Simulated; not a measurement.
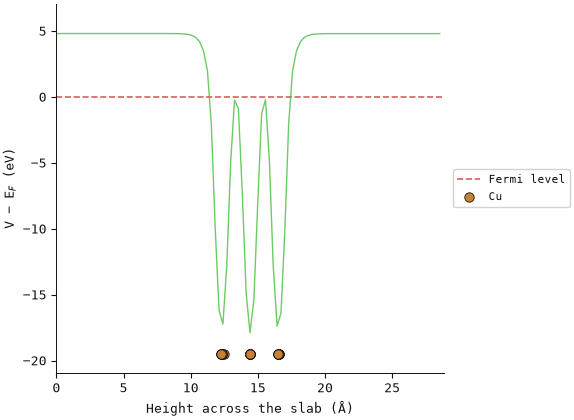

Plane-averaged electrostatic potential energy of an electron across the slab; circles at the bottom mark the heights of the atoms.

System: Cu (slab), 21 atoms in the cell.

```cif
data_structure
_symmetry_space_group_name_H-M 'P 1'
_symmetry_Int_Tables_number 1
_cell_length_a 6.6991
_cell_length_b 6.6991
_cell_length_c 28.8267
_cell_angle_alpha 90.000
_cell_angle_beta 90.000
_cell_angle_gamma 120.000
_cell_volume 1120.35
loop_
_atom_site_label
_atom_site_type_symbol
_atom_site_fract_x
_atom_site_fract_y
_atom_site_fract_z
_atom_site_occupancy
Cu1 Cu 0.99782 0.33254 0.59254 1
Cu2 Cu 0.42636 0.47768 0.58502 1
Cu3 Cu 0.14352 0.04868 0.58681 1
Cu4 Cu 0.56812 0.18678 0.58690 1
Cu5 Cu 0.85259 0.61596 0.58517 1
Cu6 Cu 0.28164 0.76215 0.58683 1
Cu7 Cu 0.71434 0.90394 0.58508 1
Cu8 Cu 0.80434 0.38045 0.66121 1
Cu9 Cu 0.23932 0.52614 0.66119 1
Cu10 Cu 0.94994 0.09110 0.66119 1
Cu11 Cu 0.37759 0.23925 0.65998 1
Cu12 Cu 0.66446 0.66585 0.65969 1
Cu13 Cu 0.09126 0.80573 0.65998 1
Cu14 Cu 0.52478 0.95279 0.65999 1
Cu15 Cu 0.61594 0.42795 0.73325 1
Cu16 Cu 0.04564 0.57037 0.73362 1
Cu17 Cu 0.76014 0.14251 0.73363 1
Cu18 Cu 0.18798 0.28488 0.73360 1
Cu19 Cu 0.47526 0.71457 0.73325 1
Cu20 Cu 0.90255 0.85523 0.73324 1
Cu21 Cu 0.33127 0.99927 0.73200 1
```

DFT PBE, scalar-relativistic, plane waves, PAW, no spin polarisation, 6×6×1 k mesh.

Read off the work function of each face.

Answer. The work function is 4.80 eV on the top face and 4.81 eV on the bottom face. The two vacuum levels nearly agree, so the slab has next to no dipole along its normal.

How thick are slab and vacuum?

Answer. The outermost atoms are 4.3 Å apart, which leaves 24.5 Å of vacuum in a cell 28.8 Å high.

The atoms aren't at rest in this cell (largest force 0.5 eV/Å), so the relaxed material can differ.

Timing: the PBE single point behind this (21 atoms in its input) took 95 s (wall time) on 8 threads of Intel Xeon Platinum 8488C (Sapphire Rapids), with a peak memory of 10 GiB. The command was `dft run input.yaml --threads 8 --pin off --max-ram 20480MiB --backend cpu --events-out ev --progress --plain --runs-dir out`. The host was shared, and the program was a development build.
